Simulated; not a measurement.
# Reflection and absorption of TlCl

TlCl (space group Pm3̄m, No. 221), a = 3.834 Å. The program computed the response with r²SCAN, from independent transitions between the bands, on a mesh of 8 × 8 × 8 k-points, with Gaussian lines of 0.25 eV full width. The curves follow from the dielectric function.

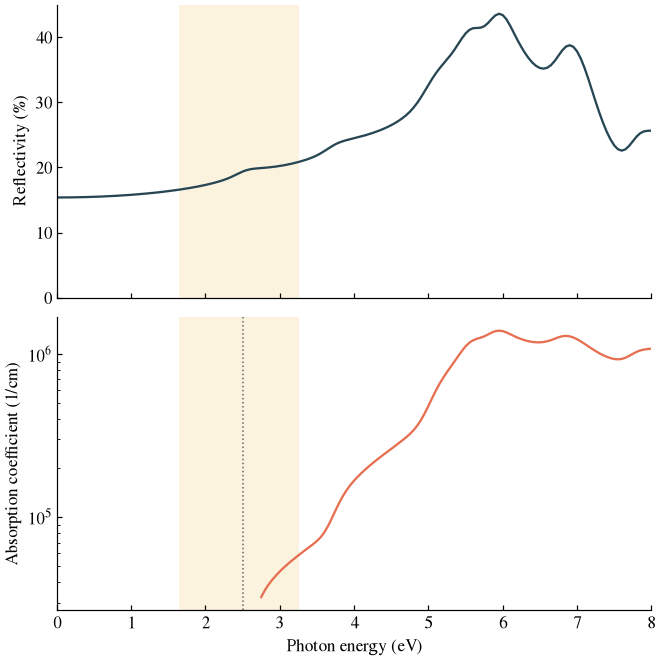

At normal incidence a surface in air reflects 17.3 % of light of 2.0 eV. In the range shown reflectivity peaks at 6.0 eV with 44 %. The dotted line marks the smallest vertical gap on the mesh, 2.50 eV. The absorption curve is drawn from 2.7 eV on, since nearer the gap the width of the lines shapes it. At 3.5 eV the coefficient is 72000 per cm, so the intensity falls to 1/e within 140 nm. Visible light is shaded.

Small bumps, above all near the onset, can be left over from the k-mesh. The attraction between electron and hole is left out; it would move strength to lower energies. Local fields are left out too. r²SCAN as a rule gives too small a gap, while the missing spin–orbit coupling, sizeable for Tl, as a rule widens it.

Cost of the run (SCF and optical response, r2SCAN, TlCl, 2 atoms, k-mesh 6×6×6, cutoff 500 eV, dense mesh 8×8×8): 6.9 s of wall time on 4 threads of Intel Xeon Platinum 8488C (Sapphire Rapids), shared host.
